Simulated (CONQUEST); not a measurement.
# A series of single points on MoTe2

System: MoTe2 (12 atoms in the cell).
Method: Kohn-Sham DFT of a periodic cell, LDA, PseudoDojo NC LDA, no spin polarisation (CONQUEST 1.3).

The 7 runs differ only in the geometry, by an even scaling of the cell at fixed fractional positions. The structure derives from an entry of the Crystallography Open Database.

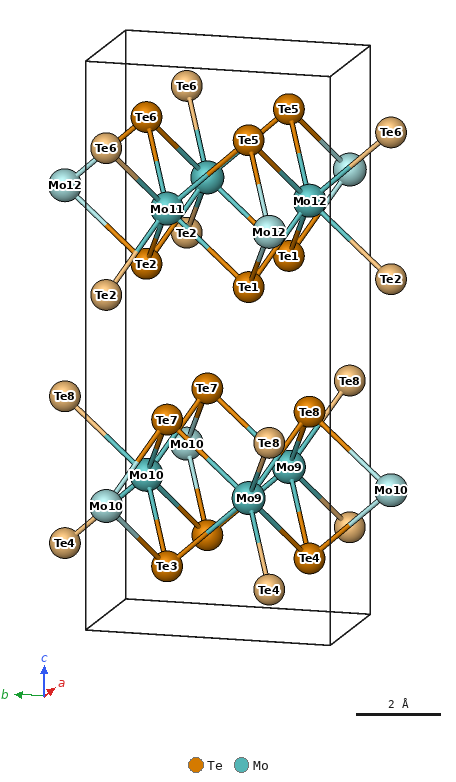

Figure 1. The structure of run 4 (ball-and-stick view of the cell of the calculation, seen at an oblique angle; neighbours outside the cell are drawn fainter; atoms are numbered from 1 in the order of the input).

### Input of run 4
```
IO.Title Te2Mo
IO.Coordinates coords.dat
IO.FractionalAtomicCoords T
IO.Iprint 2
IO.Iprint_init 1
General.NumberOfSpecies 2
General.PseudopotentialType hamann
AtomMove.TypeOfRun static
AtomMove.FullStress T
Grid.PointsAlongX 36
Grid.PointsAlongY 60
Grid.PointsAlongZ 144
DM.SolutionMethod diagon
Diag.MPMesh T
Diag.GammaCentred T
Diag.MPMeshX 4
Diag.MPMeshY 3
Diag.MPMeshZ 1
Diag.kT 0.00183747
minE.SCTolerance 1e-6
SC.MaxIters 100
IO.AtomChargeOutput T
SC.KerkerPreCondition T
SC.KerkerFactor 0.3
SC.LinearMixingFactor 0.3
%block ChemicalSpeciesLabel
1 127.600 Te
2 95.940 Mo
%endblock
```

Command:
```bash
Conquest
```

Lattice vectors (Å) and fractional positions of run 4:
```
   3.518200    0.000000    0.000000
   0.000000    6.093701    0.000000
   0.000000    0.000000   13.973600
Te  0.000000  0.333333  0.621000
Te  0.500000  0.833333  0.621000
Te  0.000000  0.666667  0.121000
Te  0.500000  0.166667  0.121000
Te  0.000000  0.333333  0.879000
Te  0.500000  0.833333  0.879000
Te  0.000000  0.666667  0.379000
Te  0.500000  0.166667  0.379000
Mo  0.000000  0.333333  0.250000
Mo  0.500000  0.833333  0.250000
Mo  0.000000  0.666667  0.750000
Mo  0.500000  0.166667  0.750000
```

Run 6 has the same physical settings and fractional positions; its lattice vectors (Å) are:
```
   3.564497    0.000000    0.000000
   0.000000    6.173891    0.000000
   0.000000    0.000000   14.157484
```

### Results, with one run withheld

| run | volume per atom (Å³) | free energy per atom, from the lowest run given (meV) | pressure (GPa) | gap on the mesh (eV) |
| --- | --- | --- | --- | --- |
| 1 | 23.467 | 31.68 | 7.48 | 0.76 |
| 2 | 23.966 | 12.88 | 4.62 | 0.77 |
| 3 | 24.466 | 2.61 | 1.95 | 0.79 |
| 4 | 24.965 | 0.00 | −0.31 | 0.80 |
| 5 | 25.464 | 4.18 | −2.35 | 0.81 |
| 6 | 25.963 | ? | ? | ? |
| 7 | 26.463 | 30.31 | −5.91 | 0.82 |

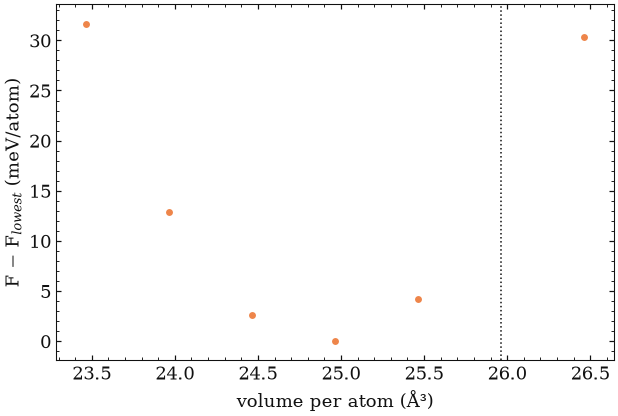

Figure 2. Free energy per atom of the runs given; the dotted line marks run 6.

Fit the runs given and predict run 6.

A cubic polynomial in V^(−2/3) (the Birch–Murnaghan form), fitted to the 6 runs given, misses them by at most 0.01 meV per atom. With x = V^(−2/3) − 0.11770 Å⁻², it reads F = 0.17752 + 1189.2 x + 1.4128e+06 x² + 3.2423e+06 x³ (meV per atom). At run 6 it gives 14.50 meV per atom, and the run itself gives 14.38. The slope of the fit gives a pressure −dF/dV of −4.22 GPa there, and the run prints −4.27 GPa. The fit has its minimum at 24.898 Å³ per atom, where V d²F/dV² gives 111 GPa. Cell shape and fractional positions are held, so this is the stiffness under even scaling; the relaxed bulk modulus wasn't computed and can be far lower in a crystal of layers, chains or molecules like this one. The gap on the mesh goes, without turning, from 0.76 eV in run 1 to 0.82 eV in run 7; run 6 has 0.82 eV. These are gaps of this functional on this mesh, which can miss the band edges; they aren't the measured gap.

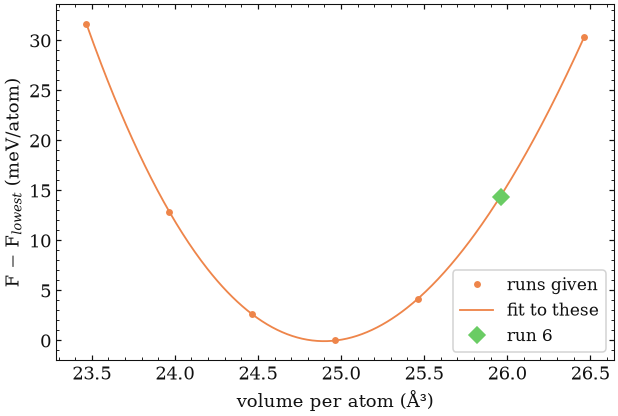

Figure 3. The fit and the withheld run.

### Some lines of the output (run 6)
```
[...]
          DFT Total Energy                 :     -1118.487447211328345 Ha
          Free Energy (E-TS)               :     -1118.487526078581368 Ha
          DFT Total Energy                 :     -1118.487507890870802 Ha
          Free Energy (E-TS)               :     -1118.487522590496383 Ha
          DFT Total Energy                 :     -1118.487514725032725 Ha
          Free Energy (E-TS)               :     -1118.487521854762917 Ha
          DFT Total Energy                 :     -1118.487515122159039 Ha
          Free Energy (E-TS)               :     -1118.487519903810380 Ha
          DFT Total Energy                 :     -1118.487516403100244 Ha
          Free Energy (E-TS)               :     -1118.487519879756974 Ha
          DFT Total Energy                 :     -1118.487516481863850 Ha
      | Free Energy as E-TS      =     -1118.487519879756974 Ha
      |* DFT total energy        =     -1118.487516481863850 Ha
    force: Average pressure:     -4.26811391 GPa
```

Notes: With a small basis of atomic orbitals these values can differ much from converged plane-wave results.

Time and hardware: 7 timed runs behind this (LDA equation of state) took 3.5 to 3.9 min of wall time each (median 3.7 min), on one thread of Intel Xeon Platinum 8175M (Skylake/Cascade Lake). The hosts were shared with other jobs, which can slow a run.
